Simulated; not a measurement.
**A convergence test on Mg2Ge (Fm-3m): k mesh of the hybrid**

Wanted: the cheapest k mesh of the hybrid that holds the HSE06 gap of Mg2Ge (Fm-3m).

Program: the unnamed code. Level of theory: DFT, HSE06, plane waves, PAW; PAW set soft_1. Results are calculated unless marked as measured.

The database entry behind the starting cell differs from later determinations by our own check (0.1 to 0.3 % short, probably kX units), so it need not match the best structure at ambient conditions.

### 1. The starting structure

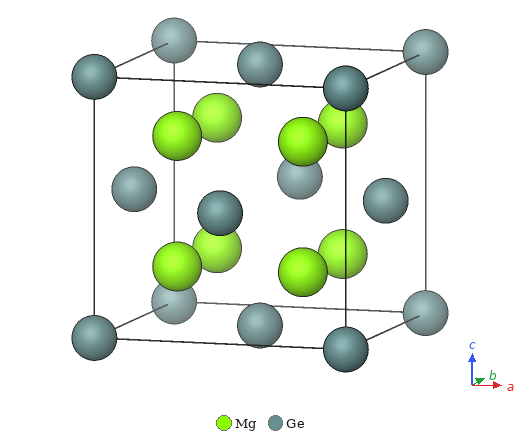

The cell as given, slightly off an axis (magnesium green, germanium teal). This picture shows the conventional cell, with its axes. Some periodic images of atoms are drawn too.

As a file:

```cif
data_structure
_symmetry_space_group_name_H-M 'Fm-3m'
_symmetry_Int_Tables_number 225
_cell_length_a 6.3780
_cell_length_b 6.3780
_cell_length_c 6.3780
_cell_angle_alpha 90.000
_cell_angle_beta 90.000
_cell_angle_gamma 90.000
_cell_volume 259.45
loop_
_atom_site_label
_atom_site_type_symbol
_atom_site_symmetry_multiplicity
_atom_site_Wyckoff_symbol
_atom_site_fract_x
_atom_site_fract_y
_atom_site_fract_z
_atom_site_occupancy
Mg1 Mg 8 c 0.25000 0.75000 0.75000 1
Ge1 Ge 4 a 0.00000 0.00000 0.00000 1
```

The cell and positions come from the Crystallography Open Database and are kept as given unless a step says otherwise.

### 2. k mesh of the hybrid: 2×2×2

Contents of input.yaml:

```yaml
crystal:
  lattice:
    - [0.0, 3.189, 3.189]
    - [3.189, 0.0, 3.189]
    - [3.189, 3.189, 0.0]
  atoms:
    - { symbol: Mg, position: [0.25, 0.25, 0.25] }
    - { symbol: Mg, position: [0.75, 0.75, 0.75] }
    - { symbol: Ge, position: [0.0, 0.0, 0.0] }
kpoints:
  mp_grid: { grid: [2, 2, 2] }
  band_path:
    path:
      - [0.0, 0.0, 0.0]
      - [0.5, 0.0, 0.5]
      - [0.625, 0.25, 0.625]
      - [0.375, 0.375, 0.75]
      - [0.5, 0.5, 0.5]
      - [0.5, 0.25, 0.75]
    npoints: 1
hamiltonian:
  xc: hse06
  pseudopotentials: { kind: paw, paw: { folder: soft_1 } }
scf:
  occupations: { method: fixed }
  n_extra_bands: 5
output:
  eigenvalues: true
```

On the command line:

```
dft run input.yaml --threads 24 --pin off --max-ram 82944MiB --backend cuda --events-out ev --progress --plain --runs-dir out --devices 1 --max-vram 78GiB
```

Numbers of over 12 decimals in the logs are rounded to 6 here.

The program printed:

```text
scf.n_extra_bands = 5 over 17 filled bands (N_el = 34.0): the run solves 22 bands
exact exchange: scf.exx.singularity resolves to wigner_seitz, which cuts the screened interaction at the faces of the exchange supercell's Wigner-Seitz cell, so that each pair interacts once, at the shortest of its separations (the periodic images that this leaves out come, for a point-like exchange hole, to about 0.039 eV on a filled level). The cut falls within the interaction's reach, and what an exchange supercel [...]
GPUs: using 1 of 1 available (devices: 1).
Engine: dft, aarch64-unknown-linux-gnu
Pseudopotentials: kind: paw
Pseudopotential: Mg, paw, valence charge 10, recommended cutoff 420 eV (normal), soft_1/Mg.paw
Pseudopotential: Ge, paw, valence charge 14, recommended cutoff 420 eV (normal), soft_1/Ge.paw
Functional definition: HSE06
  parameter a = 0.25
  parameter omega = 0.11/bohr
  exchange = pbe_x - a*pbe_x_sr(omega) + a*exact_x_sr(omega)
  correlation = pbe_c
davidson cushion auto → on  (no smearing: the cushion is to keep the highest requested band from converging to the state above it; pin scf.eigensolver.cushion to override)
[...]
Crystal: 3 atoms, lattice volume = 64.862 Å³
Basis set: ecut = 420 eV, 1243 PW (Γ)
Bands: 22, of which v1, the nominal top of the filled ones, is band 17 counted from 1 (16 counted from 0)
Symmetry: 48 space group operations
Space group: Fm-3m (ITA 225), of the structure as read, at distance tolerance 4.0e-5 Å
k-points: 3 of 8
Non-local potential: Mg, projectors of the file, l = 0: 3, l = 1: 2, l = 2: 1
Non-local potential: Ge, projectors of the file, l = 0: 2, l = 1: 2, l = 2: 3, l = 3: 1
PAW form: soft (Blöchl's): semilocal exchange-correlation on the pseudo side does not see the compensation charge
PAW frozen core: Mg, regenerated for the run's functional, and the local potential with it (the file was generated under x = pbe(κ = 0.804, μ = 0.219515), c = pbe(β = 0.066725))
PAW frozen core: Ge, regenerated for the run's functional, and the local potential with it (the file was generated under x = pbe(κ = 0.804, μ = 0.219515), c = pbe(β = 0.066725))
PAW one-centre angular grid: Mg, 110 points (default); XC on 96 Gauss nodes
PAW one-centre angular grid: Ge, 590 points (default); XC on 64 Gauss nodes
Initial density: superposition of atomic densities (chi_scale 0.1, normalization cell, long waves kept (reshape's long-wave potential 0.00 eV rms))
Initial wavefunctions: pseudopotential atomic-orbital guess
[...]
Functional: x = pbe(κ = 0.804, μ = 0.219515), c = pbe(β = 0.066725), warm-up for x = pbe(κ = 0.804, μ = 0.219515) + 0.25 (exact − pbe) at short range (hse, ω = 0.207870 Å⁻¹), c = pbe(β = 0.066725); HSE06 as pw.x's `hse` composes it (authors' and Libxc's form: `xc: wpbeh`)
SCF iter   1: F=—  HF=-8141.305579 eV  |F-HF|=—  |Δ(HF+E_count)|=         —  Δρ=4.11e-2  dr2=1.23e0  ethr=1.00e-1  ⟨swp⟩=6.3  Hψ=202  notcnv=0
preconditioner: auto → none  [insulator: Δε(μ)=0.277 eV  Ē_g=8.065 eV  n_scr=14 (ndim 8)  ℏωp=13.0 eV  f_vac=0.000]
SCF iter   2: F=—  HF=-8141.166313 eV  |F-HF|=—  |Δ(HF+E_count)|=   1.39e-1  Δρ=1.78e-2  dr2=1.57e-1  ethr=3.61e-3  ⟨swp⟩=3.7  Hψ=165  notcnv=0
[...]
SCF iter   7: F=-8141.217818 eV  HF=-8141.217818 eV  |F-HF|=1.06e-7  |Δ(HF+E_count)|=   4.53e-8  Δρ=1.78e-5  dr2=9.24e-8  ethr=2.06e-9  ⟨swp⟩=4.0  Hψ=215  notcnv=0
SCF 1 converged in 7 iterations: F = -8141.217818 eV  dr2 = 9.24e-8
[...]
Exchange kernel: α = 0.2500, screened, ω = 0.2079 Å⁻¹, Wigner–Seitz truncation, v(0) = 795.0242 eV·Å³, q-mesh 2×2×2, nearest image of the exchange supercell L = 9.02 Å, pair-density grid 18×18×18, without the augmentation charges, whose exchange is taken in its separable form by FFT convolution over the k-point mesh (sized by the pseudopotential files, 25×25×25 at the most), smooth part of the exact exchange by density-matrix convolution in up to 269.2 MiB of GPU memory as planned if the GPU has room (build and FFT work areas not counted)
Frozen-core exchange: fock
[...]
eigensolver tolerance schedule calibrated: the retry pair's looser diagonalisation under-reported the residual by θ = 0.38 (0.10/decade); ethr = c·dr2/N_el runs at the constant in force after the calibration composes with the one it found (an armed cap, an earlier calibration), c = 9.4e-2
[...]
SCF 2 stopped early in 6 iterations: F = -8142.869562 eV  dr2 = 2.75e-6
[...]
hybrid outer 1: dexx = +6.029e-3 eV, tail = 6.17e-5 eV
[...]
Exchange kernel: α = 0.2500, screened, ω = 0.2079 Å⁻¹, Wigner–Seitz truncation, v(0) = 795.0242 eV·Å³, q-mesh 2×2×2, nearest image of the exchange supercell L = 9.02 Å, pair-density grid 18×18×18, without the augmentation charges, whose exchange is taken in its separable form by FFT convolution over the k-point mesh (sized by the pseudopotential files, 25×25×25 at the most), smooth part of the exact exchange by density-matrix convolution in up to 269.2 MiB of GPU memory as planned if the GPU has room (build and FFT work areas not counted)
Frozen-core exchange: fock
[...]
SCF 3 converged in 4 iterations: F = -8142.869554 eV  dr2 = 1.59e-8
hybrid outer 2: dexx = +7.716e-7 eV, tail = 1.86e-7 eV, Δε = 2.37e-3 eV (about 2.12e-4 eV left of the loop's levels)
the search or the solves at the SCF's close seem to have found levels that the self-consistency loop had missed (the run counts 1). By its estimate they hold under 1e-12 electrons; where the run keeps them, the occupations were computed again with them
[...]
NSCF: frozen V_eff on 6 k-points
hybrid SCF converged: 2 outer / 10 inner (+7 warm-up), last move |dexx| = 7.72e-7 eV, tail = 1.86e-7 eV
Stability not checked: this state was not tested for a lower state beside it, because the functional holds exact exchange (a hybrid, or Hartree-Fock), whose exchange loop this test does not read (fock_operator; see scf.lower_state_search)
Free energy (F): -8142.869554 eV
Frozen-core exchange: fock
Harris-Foulkes:  -8142.869554 eV  (|F-HF|=1.60e-8)
Internal energy: -8142.869554 eV  (E = F + TS)
E sigma→0 (E₀):  -8142.869554 eV
Fermi energy:    6.756950 eV
--- Per-component energies (eV) ---
  E_band       = -951.629546
  E_kinetic    = 235.964695
  E_local      = -5711.731346  (includes V_loc(G=0)·N_el)
  E_nonlocal   = 607.550420
  E_hartree    = 2273.035042
  E_xc         = -101.597758
  E_vxc        = -108.271143  (∫ρ·V_xc dr)
  E_exx        = -157.051757  (= α·E_x^exact, valence–valence)
  E_paw        = -2486.072853  (= ΣΔE_a)
  E_vpaw       = -207.107555  (= ΣTr[D̂ρ^β])
  E_aug_tail   = -0.000317  (compensation charges beyond the density's cutoff)
  E_ewald      = -2802.530551
  E_core_change = -0.435129  (= ΣΔE_core)
  E_smearing   = -0.000000  (= −TS)
  E_closure    = -0.000000  (closes the sum)
  Σ components = -8142.869554   (vs F -8142.869554, Δ=0.00e0)
--- Band table (eV) ---
  k-point 0: bands = [... 13 lower, -3.9073, 6.7570, 6.7570, 6.7570, 8.7772, 10.1170, 10.1170, 10.1170, ... 1 higher]
  k-point 1: bands = [... 13 lower, -2.4273, 1.4546, 5.9472, 5.9472, 8.4888, 10.0182, 10.0182, 12.2583, ... 1 higher]
  k-point 2: bands = [... 13 lower, -1.8624, 1.8139, 4.5283, 4.5283, 7.3242, 7.7899, 15.6442, 15.6442, ... 1 higher]
```

The job ended after 2.4 s (1 × NVIDIA GB200 (shared by 2 runs) with 24 threads of Arm Neoverse V2, shared host; peak memory 1.2 GiB).

Numbers from this step:

- gap: 0.5672 eV
- valence top at: Γ
- conduction bottom at: X
- least direct gap: 2.020 eV
- exact-exchange fraction: 0.25

The gap is indirect, with the least direct gap 1.45 eV higher.

### 3. k mesh of the hybrid: 4×4×4

input.yaml, as its differences from that of step 2:

```diff
@@ -10,3 +10,3 @@
 kpoints:
-  mp_grid: { grid: [2, 2, 2] }
+  mp_grid: { grid: [4, 4, 4] }
   band_path:
```

The program printed:

```text
[...]
GPUs: using 1 of 1 available (devices: 1).
[...]
device memory: the entry about to start is reckoned to put 2.5 GiB on a device that reports 180.5 GiB free (of which the cap on the GPU budget leaves the run 78.0 GiB)
GPU FFT provider: cuFFT
GPU libraries: cuBLAS 13.8.1, cuFFT 12.4.0, cuSOLVER 12.3.2
GPU matrix products: emulated (plane waves: as basis.precision tells), large ones in fixed point in workspaces of 1.00 GiB
[...]
Fermi energy:    6.638357 eV
[...]
--- Band table (eV; the first three rows and the last of 8) ---
  k-point 0: bands = [... 13 lower, -4.1823, 6.6384, 6.6384, 6.6384, 8.3947, 10.0276, 10.0276, 10.0276, ... 1 higher]
  k-point 1: bands = [... 13 lower, -3.6165, 3.3953, 6.1549, 6.1549, 8.6686, 10.4886, 10.4886, 12.1871, ... 1 higher]
  k-point 2: bands = [... 13 lower, -2.7481, 1.2621, 5.8285, 5.8285, 8.2578, 9.9459, 9.9459, 12.1648, ... 1 higher]
  k-point 7: bands = [... 13 lower, -2.1720, 2.6017, 2.6017, 3.6907, 9.9252, 11.0805, 11.1110, 11.1110, ... 1 higher]
[key lines of the parts left out:]
Free energy (F): -8144.825833 eV
```

Wall time 3.6 s (1 × NVIDIA GB200 (shared by 2 runs) with 24 threads); peak memory 1.2 GiB.

This step gave:

```
gap                  : 0.5214 eV
valence top at       : Γ
conduction bottom at : X
least direct gap     : 1.756 eV
```

The gap is 0.521 eV, −0.046 eV from the run before at this level.

### 4. k mesh of the hybrid: 6×6×6

input.yaml, as its differences from that of step 3:

```diff
@@ -10,3 +10,3 @@
 kpoints:
-  mp_grid: { grid: [4, 4, 4] }
+  mp_grid: { grid: [6, 6, 6] }
   band_path:
```

The program printed:

```text
[...]
GPUs: using 1 of 1 available (devices: 1).
[...]
GPU FFT provider: cuFFT
GPU libraries: cuBLAS 13.8.1, cuFFT 12.4.0, cuSOLVER 12.3.2
[...]
Crystal: 3 atoms, lattice volume = 64.862 Å³
Basis set: ecut = 420 eV, 1243 PW (Γ)
Bands: 22, of which v1, the nominal top of the filled ones, is band 17 counted from 1 (16 counted from 0)
[... 1 set-up line as in the run before ...]
[...]
k-points: 16 of 216
[...]
Fermi energy:    6.622694 eV
[...]
--- Band table (eV; the first three rows and the last of 16) ---
  k-point 0: bands = [... 13 lower, -4.2211, 6.6227, 6.6227, 6.6227, 8.3394, 10.0181, 10.0181, 10.0181, ... 1 higher]
  k-point 1: bands = [... 13 lower, -3.9606, 4.5998, 6.3513, 6.3513, 8.8606, 10.4542, 10.4542, 11.0757, ... 1 higher]
  k-point 2: bands = [... 13 lower, -3.2865, 2.3044, 5.9638, 5.9638, 8.4143, 10.2359, 10.2359, 12.4265, ... 1 higher]
  k-point 15: bands = [... 13 lower, -2.2298, 2.0498, 3.2735, 3.8142, 8.8174, 9.4987, 12.3869, 12.8849, ... 1 higher]
[key lines of the parts left out:]
Free energy (F): -8144.964215 eV
```

The job ended after 4.2 s (1 × NVIDIA GB200 (shared by 2 runs) with 24 threads; peak memory 1.3 GiB; 19 s of CPU time).

This step gave:

| Quantity | Value |
| --- | --- |
| gap | 0.5168 eV |
| valence top at | Γ |
| conduction bottom at | X |
| least direct gap | 1.717 eV |

The gap is 0.517 eV, −0.005 eV from the run before at this level.

### 5. The series

Differences are against the last row; a negative gap means that bands overlap, and a run with a band path holds that path's time. Times are wall times on 1 × NVIDIA GB200 (shared by 2 runs) with 24 threads of Arm Neoverse V2, shared host, good to a factor of about two.

| k mesh of the hybrid | gap (eV) | direct gap (eV) | gap error (eV) | energy error (meV/atom) | irreducible k | time |
| --- | --- | --- | --- | --- | --- | --- |
| 2×2×2 | 0.567 | 2.020 | +0.050 | +698.2 | 3 | 2.4 s |
| 4×4×4 | 0.521 | 1.756 | +0.005 | +46.1 | 8 | 3.6 s |
| 6×6×6 | 0.517 | 1.717 | +0.000 | +0.0 | 16 | 4.2 s |

### 6. Results

```json
{"2×2×2": "0.567 eV", "4×4×4": "0.521 eV", "6×6×6": "0.517 eV"}
```

In words: The gap holds to 0.02 eV from 4×4×4 on. At 2×2×2 the gap is off by +0.050 eV and the energy by +698 meV/atom. The gap is read over the mesh and added points near the edges, so meshes differ mainly through the density and, for a hybrid, the exchange operator.

[Paths, hosts, dates, memory and timing lines, banners, echoed tables and standing remarks are left out of the program output.]

[Logs are printed without paths, hosts, clocks, repeated set-up lines and the standing remarks that a program may print on its own settings, such as how far it seeks lower states.]

[Runs of the session that timed out or met a known fault of the program may be left out.]

[Cells called generated may have been cut or substituted from an entry of the Crystallography Open Database or the Materials Project.]

[Hosts, paths, dates, database ids (printed as entryN), source tags and the programs' standing remarks are cut or masked in the printed files.]
